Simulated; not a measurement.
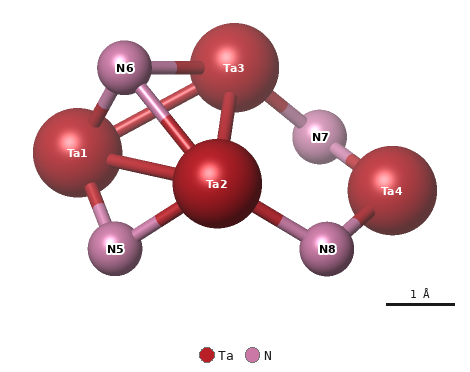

Figure 1. The starting structure (ball-and-stick view, seen at a tilt; atoms are numbered from 1 in the order of the input). Sticks mark near contacts. Bond lengths as drawn: N–Ta 1.85 to 2.27 Å and Ta–Ta 2.59 to 2.74 Å.

Ta4N4: geometry relaxation

System: Ta4N4, multiplicity 5.
Method: UKS PBE0-D4/def2-SVP.

The geometry: PBE0-D4/def2-SVP start. Figures and captions count atoms from 1; the log counts them from 0 in places.

Input file:
```yaml
crystal:
  periodic: [false, false, false]
  atoms:
    - {symbol: Ta, position_ang: [-2.188302, 0.004386, -0.549932]}
    - {symbol: Ta, position_ang: [0.375641, -0.916621, -0.803217]}
    - {symbol: Ta, position_ang: [-0.496375, -0.069912, 1.483102]}
    - {symbol: Ta, position_ang: [2.201009, 0.971922, 0.793075]}
    - {symbol: N, position_ang: [-0.958291, -0.097751, -1.922699]}
    - {symbol: N, position_ang: [-1.519659, -1.500365, 0.298666]}
    - {symbol: N, position_ang: [0.592906, 1.496604, 1.531271]}
    - {symbol: N, position_ang: [1.993080, 0.111727, -0.830255]}
basis:
  gaussian: {orbitals: def2-SVP}
magnetization: {spin_polarized: true, initial_magnetization: 4}
hamiltonian: {xc: pbe0, dispersion: d4}
scf: {lower_state_search: "off"}
output: {orbitals: {seedname: orbitals}}
relax: {f_tol: 0.02, max_steps: 100}
```

Launched with:
```bash
dft run in.yaml --threads 4 --pin off --events-out ev --progress --plain --max-ram 4787MiB
```

What the program printed:
```
Functional definition: PBE0
  name "PBE0"
  cite "Adamo & Barone, J. Chem. Phys. 110, 6158 (1999) doi:10.1063/1.478522"
  cite "Perdew, Burke & Ernzerhof, Phys. Rev. Lett. 77, 3865 (1996) doi:10.1103/PhysRevLett.77.3865"
  parent pbe
  parameter a = 0.25
  parameter kappa = 0.804
  parameter beta = 0.06672455060314922
  exchange = (1 - a)*pbe_x(kappa = kappa, mu = beta*pi^2/3) + a*exact_x
  correlation = pbe_c(beta = beta)
these checks for a lower state are left out or cut short: stability, starts, cluster_reference, orbital_swaps, neighbouring_geometries, increment
2041 factors; integrals over basis functions are off by at most 2.3e-4 eV
mean field evaluation 1: about -12106.0435 eV, gradient 1.0e2 eV
mean field evaluation 2: about -11493.3000 eV, gradient 3.3e2 eV
mean field evaluation 4: about -12127.1356 eV, gradient 6.7e1 eV
mean field evaluation 8: about -12152.0707 eV, gradient 7.3e0 eV
mean field evaluation 16: about -12152.7693 eV, gradient 2.6e-1 eV
mean field evaluation 32: about -12152.7759 eV, gradient 5.2e-3 eV
mean field -12152.77591784 eV, -446.6062775334 hartree, gradient 4.7e-6 eV, S^2 6.040358; 0 other end points of the search recorded, 0 dependent functions left out
the calculation of the forces begins
reference -12152.77595361 eV, -446.6062788479 hartree; 42, 38 occupied and 142, 146 virtual orbitals, 2041 factors
relax step   1: F+E_penalty+E_count = -12153.10634979 eV  Δ(F+E_penalty+E_count) = +0.000e0 eV  max|allowed force component| = 1.797e0 eV/Å  Δτ_max = 0.0000 Å  (59 SCF iters, accepted)
these checks for a lower state are left out or cut short: stability, starts, cluster_reference, orbital_swaps, neighbouring_geometries, increment
2041 factors; integrals over basis functions are off by at most 2.6e-4 eV
mean field evaluation 64: about -12152.5356 eV, gradient 1.2e0 eV
mean field -12152.89257715 eV, -446.6105646840 hartree, gradient 8.1e-6 eV, S^2 6.118915; 0 other end points of the search recorded, 0 dependent functions left out
the calculation of the forces begins
reference -12152.89261181 eV, -446.6105659575 hartree; 42, 38 occupied and 142, 146 virtual orbitals, 2041 factors
relax step   2: F+E_penalty+E_count = -12153.22774191 eV  Δ(F+E_penalty+E_count) = -1.214e-1 eV  max|allowed force component| = 2.345e0 eV/Å  Δτ_max = 0.1963 Å  (114 SCF iters, accepted)
these checks for a lower state are left out or cut short: stability, starts, cluster_reference, orbital_swaps, neighbouring_geometries, increment
2041 factors; integrals over basis functions are off by at most 2.6e-4 eV
mean field -12153.12665395 eV, -446.6191668477 hartree, gradient 2.8e-6 eV, S^2 6.089682; 0 other end points of the search recorded, 0 dependent functions left out
the calculation of the forces begins
reference -12153.12668887 eV, -446.6191681310 hartree; 42, 38 occupied and 142, 146 virtual orbitals, 2041 factors
relax step   3: F+E_penalty+E_count = -12153.45981191 eV  Δ(F+E_penalty+E_count) = -2.321e-1 eV  max|allowed force component| = 5.658e-1 eV/Å  Δτ_max = 0.0795 Å  (65 SCF iters, accepted)
these checks for a lower state are left out or cut short: stability, starts, cluster_reference, orbital_swaps, neighbouring_geometries, increment
2041 factors; integrals over basis functions are off by at most 3.0e-4 eV
mean field evaluation 96: about -12152.9524 eV, gradient 6.9e-2 eV
mean field -12153.18009923 eV, -446.6211309252 hartree, gradient 4.1e-6 eV, S^2 6.091945; 0 other end points of the search recorded, 0 dependent functions left out
the calculation of the forces begins
reference -12153.18013405 eV, -446.6211322051 hartree; 42, 38 occupied and 142, 146 virtual orbitals, 2041 factors
relax step   4: F+E_penalty+E_count = -12153.51425582 eV  Δ(F+E_penalty+E_count) = -5.444e-2 eV  max|allowed force component| = 2.851e-1 eV/Å  Δτ_max = 0.0465 Å  (58 SCF iters, accepted)
these checks for a lower state are left out or cut short: stability, starts, cluster_reference, orbital_swaps, neighbouring_geometries, increment
2041 factors; integrals over basis functions are off by at most 3.0e-4 eV
mean field -12153.19181447 eV, -446.6215614525 hartree, gradient 2.1e-6 eV, S^2 6.088819; 0 other end points of the search recorded, 0 dependent functions left out
the calculation of the forces begins
reference -12153.19184932 eV, -446.6215627331 hartree; 42, 38 occupied and 142, 146 virtual orbitals, 2041 factors
relax step   5: F+E_penalty+E_count = -12153.52519516 eV  Δ(F+E_penalty+E_count) = -1.094e-2 eV  max|allowed force component| = 2.044e-1 eV/Å  Δτ_max = 0.0225 Å  (57 SCF iters, accepted)
these checks for a lower state are left out or cut short: stability, starts, cluster_reference, orbital_swaps, neighbouring_geometries, increment
2041 factors; integrals over basis functions are off by at most 3.0e-4 eV
mean field -12153.19229706 eV, -446.6215791874 hartree, gradient 5.8e-6 eV, S^2 6.082105; 0 other end points of the search recorded, 0 dependent functions left out
the calculation of the forces begins
reference -12153.19233185 eV, -446.6215804658 hartree; 42, 38 occupied and 142, 146 virtual orbitals, 2041 factors
relax step   6: F+E_penalty+E_count = -12153.52507193 eV  Δ(F+E_penalty+E_count) = +1.232e-4 eV  max|allowed force component| = 3.269e-1 eV/Å  Δτ_max = 0.0529 Å  (58 SCF iters, rejected (line search))
these checks for a lower state are left out or cut short: stability, starts, cluster_reference, orbital_swaps, neighbouring_geometries, increment
2041 factors; integrals over basis functions are off by at most 3.0e-4 eV
mean field evaluation 128: about -12153.1947 eV, gradient 4.2e-1 eV
mean field -12153.19854557 eV, -446.6218088159 hartree, gradient 2.6e-6 eV, S^2 6.085970; 0 other end points of the search recorded, 0 dependent functions left out
the calculation of the forces begins
reference -12153.19858041 eV, -446.6218100962 hartree; 42, 38 occupied and 142, 146 virtual orbitals, 2041 factors
relax step   7: F+E_penalty+E_count = -12153.53110443 eV  Δ(F+E_penalty+E_count) = -5.909e-3 eV  max|allowed force component| = 6.256e-2 eV/Å  Δτ_max = 0.0259 Å  (59 SCF iters, accepted)
these checks for a lower state are left out or cut short: stability, starts, cluster_reference, orbital_swaps, neighbouring_geometries, increment
2041 factors; integrals over basis functions are off by at most 3.0e-4 eV
mean field -12153.20315447 eV, -446.6219781897 hartree, gradient 3.0e-6 eV, S^2 6.081307; 0 other end points of the search recorded, 0 dependent functions left out
the calculation of the forces begins
reference -12153.20318926 eV, -446.6219794682 hartree; 42, 38 occupied and 142, 146 virtual orbitals, 2041 factors
relax step   8: F+E_penalty+E_count = -12153.53476717 eV  Δ(F+E_penalty+E_count) = -3.663e-3 eV  max|allowed force component| = 5.568e-2 eV/Å  Δτ_max = 0.0527 Å  (57 SCF iters, accepted)
these checks for a lower state are left out or cut short: stability, starts, cluster_reference, orbital_swaps, neighbouring_geometries, increment
2041 factors; integrals over basis functions are off by at most 2.9e-4 eV
mean field -12153.20163790 eV, -446.6219224570 hartree, gradient 1.9e-6 eV, S^2 6.080088; 0 other end points of the search recorded, 0 dependent functions left out
the calculation of the forces begins
reference -12153.20167263 eV, -446.6219237332 hartree; 42, 38 occupied and 142, 146 virtual orbitals, 2041 factors
relax step   9: F+E_penalty+E_count = -12153.53366102 eV  Δ(F+E_penalty+E_count) = +1.106e-3 eV  max|allowed force component| = 1.097e-1 eV/Å  Δτ_max = 0.0300 Å  (59 SCF iters, rejected (line search))
these checks for a lower state are left out or cut short: stability, starts, cluster_reference, orbital_swaps, neighbouring_geometries, increment
2041 factors; integrals over basis functions are off by at most 2.9e-4 eV
mean field evaluation 160: about -12152.9781 eV, gradient 6.4e-2 eV
mean field -12153.20392410 eV, -446.6220064732 hartree, gradient 2.3e-6 eV, S^2 6.080127; 0 other end points of the search recorded, 0 dependent functions left out
the calculation of the forces begins
reference -12153.20395888 eV, -446.6220077514 hartree; 42, 38 occupied and 142, 146 virtual orbitals, 2041 factors
relax step  10: F+E_penalty+E_count = -12153.53545237 eV  Δ(F+E_penalty+E_count) = -6.852e-4 eV  max|allowed force component| = 1.382e-2 eV/Å  Δτ_max = 0.0147 Å  (55 SCF iters, accepted)
```

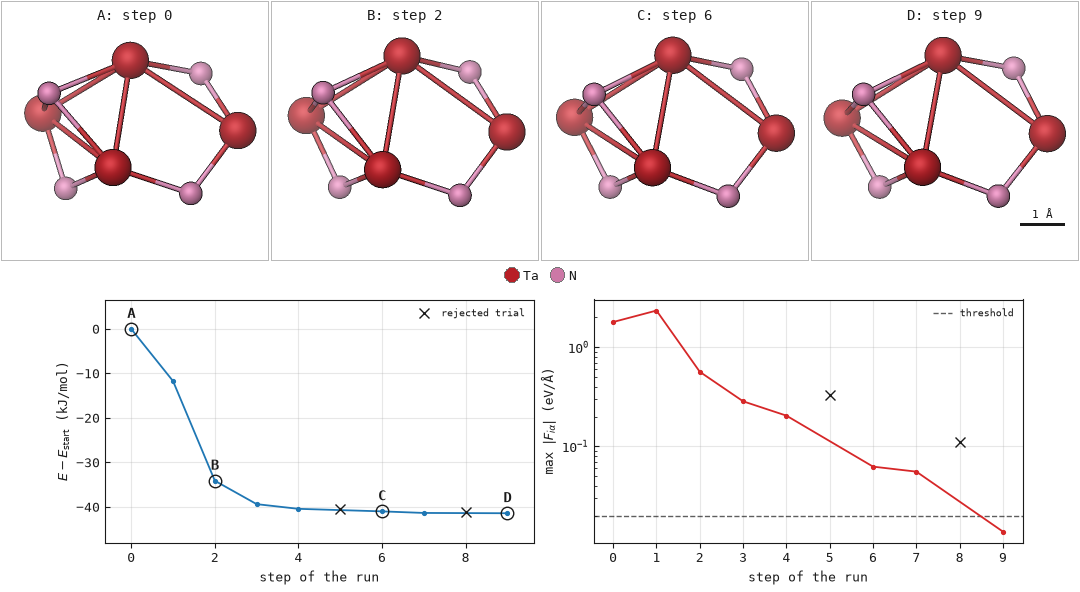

Figure 2. Frames of the relaxation (ball-and-stick view, seen at a tilt) above the curves, on which the letters mark them (the first geometry is step 0 here and step 1 in the log).

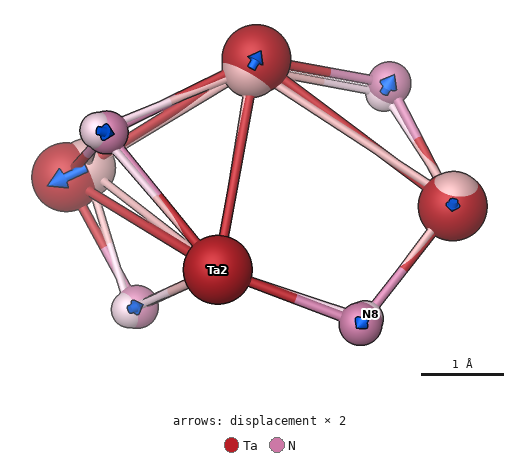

Figure 3. Start (faint) and end (solid) with the displacements as blue arrows, magnified 2 times (ball-and-stick view, seen at a tilt). The two geometries are laid on each other by the best rigid fit. The energy falls by 41.4 kJ/mol in 9 geometry steps. The largest force component goes from 1.8 to 0.014 eV/Å. The line search rejected the trial steps at points 5, 8 (counted from 0) and went back. The atom that moves furthest after the best rigid fit is Ta1 (0.28 Å). By element the largest moves are Ta 0.28 Å, N 0.15 Å. Among the contacts that change: Ta1–Ta3 2.646 → 2.970 Å, Ta2–Ta3 2.589 → 2.720 Å, Ta2–N6 2.269 → 2.175 Å, Ta1–Ta2 2.736 → 2.824 Å. Among the angles that change: Ta1–N6–Ta3 83.2° → 96.9°, Ta3–Ta1–N5 98.3° → 90.7°, Ta3–Ta1–N6 52.7° → 45.3°. (Atoms are counted from 1 in the order of the input.)

```
Total energy: -12153.53548715 eV, -446.6341911905 hartree
Atom 0 at    -2.332434    -0.150173    -0.726676 Å, force    -0.011334    -0.005383     0.006838 eV/Å
Atom 1 at     0.375962    -0.945430    -0.797819 Å, force    -0.006772    -0.000316    -0.004255 eV/Å
Atom 2 at    -0.497298    -0.016231     1.604843 Å, force    -0.004154     0.004684    -0.002703 eV/Å
Atom 3 at     2.199425     1.006576     0.713798 Å, force     0.010724     0.000011    -0.004169 eV/Å
Atom 4 at    -0.920376    -0.001914    -1.875594 Å, force     0.013822     0.003745    -0.007718 eV/Å
Atom 5 at    -1.451093    -1.393213     0.294033 Å, force    -0.002570    -0.003005     0.006965 eV/Å
Atom 6 at     0.629392     1.473869     1.679269 Å, force    -0.003987    -0.003796     0.003108 eV/Å
Atom 7 at     1.996430     0.026504    -0.891842 Å, force     0.004272     0.004059     0.001935 eV/Å
Dipole moment:    -0.316698    -0.346030     0.229950 e Å
Checks for a lower state left out: stability, starts, cluster_reference, orbital_swaps, neighbouring_geometries, increment
```

Trajectory as extended XYZ (Å, eV, eV/Å), 10 frames, from step=1 to step=10:
```
8
Properties=species:S:1:pos:R:3:forces:R:3 step=1 energy=-12153.10635
Ta   -2.1883    0.0044   -0.5499   -1.4880  -0.1315  -1.2039
Ta    0.3756   -0.9166   -0.8032    1.6719  -1.1987  -1.2232
Ta   -0.4964   -0.0699    1.4831    0.1919   0.1836   1.7971
Ta    2.2010    0.9719    0.7931    1.2487   0.0073  -0.0852
N    -0.9583   -0.0978   -1.9227   -0.4231   0.4628   0.6105
N    -1.5197   -1.5004    0.2987    0.3264   1.0012   0.1714
N     0.5929    1.4966    1.5313   -1.4995   0.1318   0.5201
N     1.9931    0.1117   -0.8303   -0.0283  -0.4565  -0.5868
8
Properties=species:S:1:pos:R:3:forces:R:3 step=2 energy=-12153.22774
Ta   -2.3517   -0.0508   -0.6437    2.3452  -1.2011  -0.3107
Ta    0.4572   -1.0086   -0.8876   -1.4875   1.5460   0.9936
Ta   -0.4968   -0.0735    1.6106    0.3876   0.1005  -0.6994
Ta    2.1946    0.9869    0.7615    0.0031   0.2089   0.3554
N    -0.9363   -0.0239   -1.8497   -0.1353   0.0446   0.4130
N    -1.4733   -1.3970    0.3131    0.1522   0.8162  -0.1735
N     0.5632    1.5007    1.5559   -0.4376  -0.5640   0.1572
N     2.0431    0.0661   -0.8602   -0.8278  -0.9512  -0.7357
8
Properties=species:S:1:pos:R:3:forces:R:3 step=3 energy=-12153.45981
Ta   -2.2910   -0.0692   -0.6482    0.3818  -0.2376  -0.2290
Ta    0.4072   -0.9676   -0.8413   -0.3753   0.5412   0.4261
Ta   -0.4892   -0.0793    1.5975    0.3245   0.1944  -0.1457
Ta    2.1856    0.9821    0.7511    0.0822   0.2090   0.2406
N    -0.9199    0.0007   -1.8785    0.0084  -0.2599   0.4832
N    -1.4682   -1.4139    0.3320    0.3257   0.4011  -0.4924
N     0.5596    1.4942    1.5550   -0.2870  -0.2824   0.2126
N     2.0159    0.0529   -0.8677   -0.4603  -0.5658  -0.4954
8
Properties=species:S:1:pos:R:3:forces:R:3 step=4 energy=-12153.51426
Ta   -2.2841   -0.0677   -0.6679    0.1220  -0.0733  -0.1161
Ta    0.3908   -0.9785   -0.8176    0.1860   0.1208   0.2851
Ta   -0.4915   -0.0735    1.6147    0.2203   0.2605  -0.0309
Ta    2.1601    0.9941    0.7218    0.1673  -0.0096  -0.0545
N    -0.8924   -0.0078   -1.8588   -0.2517   0.1520  -0.1444
N    -1.4391   -1.3902    0.3050    0.0218  -0.0679  -0.0429
N     0.5626    1.4866    1.6008   -0.2736  -0.1761   0.1534
N     1.9935    0.0370   -0.8981   -0.1920  -0.2064  -0.0497
8
Properties=species:S:1:pos:R:3:forces:R:3 step=5 energy=-12153.52520
Ta   -2.2911   -0.0835   -0.6824    0.0575  -0.0522  -0.0633
Ta    0.3846   -0.9690   -0.8090    0.1561  -0.0163   0.1100
Ta   -0.4863   -0.0642    1.6152    0.0731   0.1548   0.0163
Ta    2.1653    0.9952    0.7195    0.0660  -0.0155  -0.0729
N    -0.8989   -0.0040   -1.8678   -0.2044   0.0763  -0.0371
N    -1.4346   -1.3891    0.3040   -0.0552  -0.0299  -0.0623
N     0.5707    1.4852    1.6181   -0.0830  -0.0800   0.0859
N     1.9903    0.0294   -0.8976   -0.0102  -0.0372   0.0235
8
Properties=species:S:1:pos:R:3:forces:R:3 step=6 energy=-12153.52507 accepted=F
Ta   -2.3120   -0.1199   -0.7005    0.0032  -0.1372   0.0408
Ta    0.3816   -0.9707   -0.8087    0.0386   0.1191   0.1312
Ta   -0.4937   -0.0245    1.5845   -0.0785  -0.1405   0.3269
Ta    2.1839    1.0010    0.7197    0.1048   0.0048  -0.0491
N    -0.9062    0.0041   -1.8577   -0.0376   0.0284  -0.1928
N    -1.4443   -1.4033    0.2968   -0.1025   0.0690  -0.1709
N     0.6072    1.4826    1.6564    0.0263   0.1278  -0.0161
N     1.9835    0.0306   -0.8906    0.0458  -0.0714  -0.0701
8
Properties=species:S:1:pos:R:3:forces:R:3 step=7 energy=-12153.53110
Ta   -2.3026   -0.1023   -0.6959    0.0039  -0.0626  -0.0066
Ta    0.3839   -0.9614   -0.8029   -0.0200  -0.0176   0.0109
Ta   -0.4889   -0.0492    1.6135    0.0116   0.0420  -0.0027
Ta    2.1750    0.9993    0.7152    0.0048   0.0065  -0.0143
N    -0.9078   -0.0015   -1.8709   -0.0325   0.0171  -0.0060
N    -1.4388   -1.3918    0.2994   -0.0339   0.0195  -0.0274
N     0.5861    1.4815    1.6377    0.0190  -0.0157   0.0365
N     1.9931    0.0255   -0.8961    0.0471   0.0108   0.0097
8
Properties=species:S:1:pos:R:3:forces:R:3 step=8 energy=-12153.53477
Ta   -2.3269   -0.1415   -0.7214    0.0157  -0.0547   0.0557
Ta    0.3778   -0.9514   -0.7988   -0.0428   0.0421  -0.0236
Ta   -0.4941   -0.0220    1.6062   -0.0314  -0.0153   0.0138
Ta    2.1925    1.0042    0.7128   -0.0169   0.0051   0.0027
N    -0.9177    0.0046   -1.8720    0.0419  -0.0360   0.0070
N    -1.4456   -1.3945    0.2950   -0.0421   0.0474  -0.0447
N     0.6180    1.4781    1.6711    0.0477  -0.0024  -0.0200
N     1.9960    0.0226   -0.8929    0.0278   0.0137   0.0091
8
Properties=species:S:1:pos:R:3:forces:R:3 step=9 energy=-12153.53366 accepted=F
Ta   -2.3400   -0.1626   -0.7383   -0.0226   0.0580  -0.0118
Ta    0.3756   -0.9374   -0.7925    0.0223  -0.0488  -0.0255
Ta   -0.5053   -0.0162    1.6120    0.1097   0.0807  -0.0619
Ta    2.2053    1.0112    0.7087   -0.0037  -0.0176   0.0140
N    -0.9202   -0.0009   -1.8764   -0.0099   0.0011   0.0025
N    -1.4535   -1.3844    0.2985   -0.0179  -0.0970   0.0111
N     0.6372    1.4638    1.6826   -0.0441   0.0124   0.0457
N     2.0009    0.0266   -0.8946   -0.0338   0.0113   0.0259
8
Properties=species:S:1:pos:R:3:forces:R:3 step=10 energy=-12153.53545
Ta   -2.3324   -0.1502   -0.7267   -0.0113  -0.0054   0.0068
Ta    0.3760   -0.9454   -0.7978   -0.0068  -0.0003  -0.0043
Ta   -0.4973   -0.0162    1.6048   -0.0042   0.0047  -0.0027
Ta    2.1994    1.0066    0.7138    0.0107   0.0000  -0.0042
N    -0.9204   -0.0019   -1.8756    0.0138   0.0037  -0.0077
N    -1.4511   -1.3932    0.2940   -0.0026  -0.0030   0.0070
N     0.6294    1.4739    1.6793   -0.0040  -0.0038   0.0031
N     1.9964    0.0265   -0.8918    0.0043   0.0041   0.0019
```

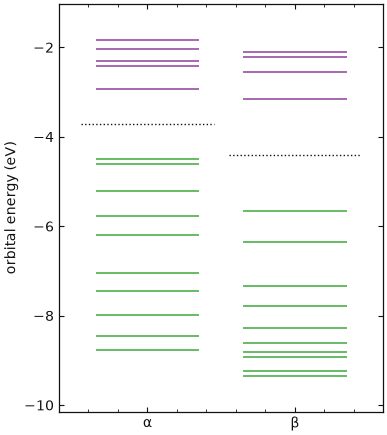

Figure 4. Orbital energies near the frontier for α and β spins; the dotted line parts filled from empty levels, and levels within 0.02 eV of each other stand side by side. α: highest filled −4.51 eV, lowest empty −2.94 eV, 1.57 eV apart; β: highest filled −5.66 eV, lowest empty −3.15 eV, 2.51 eV apart.

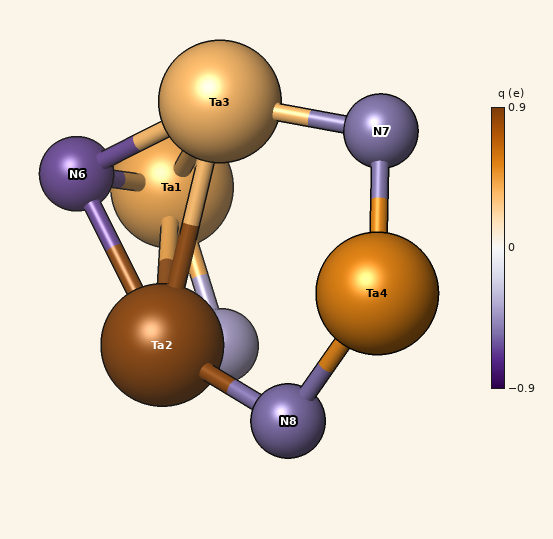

Figure 5. Mulliken charges, as the colour of each atom (ball-and-stick view, seen at a tilt; atoms are numbered from 1 in the order of the input; Mulliken charges depend strongly on the basis). By element: Ta +0.35 to +0.86 and N −0.66 to −0.45 e.

Results in brief:

```csv
quantity,value
outcome,converged
total energy,−12153.5355 eV
mean-field energy,−12153.2040 eV
dispersion energy,−0.3315 eV
⟨S²⟩,6.080
HOMO (either spin),−4.51 eV
LUMO (either spin),−3.15 eV
largest force (length of the vector) at the end,0.016 eV/Å
dipole moment,2.51 D
hardware,"4 threads of Arm Neoverse V1, 23 GiB of memory available, shared host"
wall time,2.9 min (CPU time 11 min)
peak memory,0.83 GiB
```
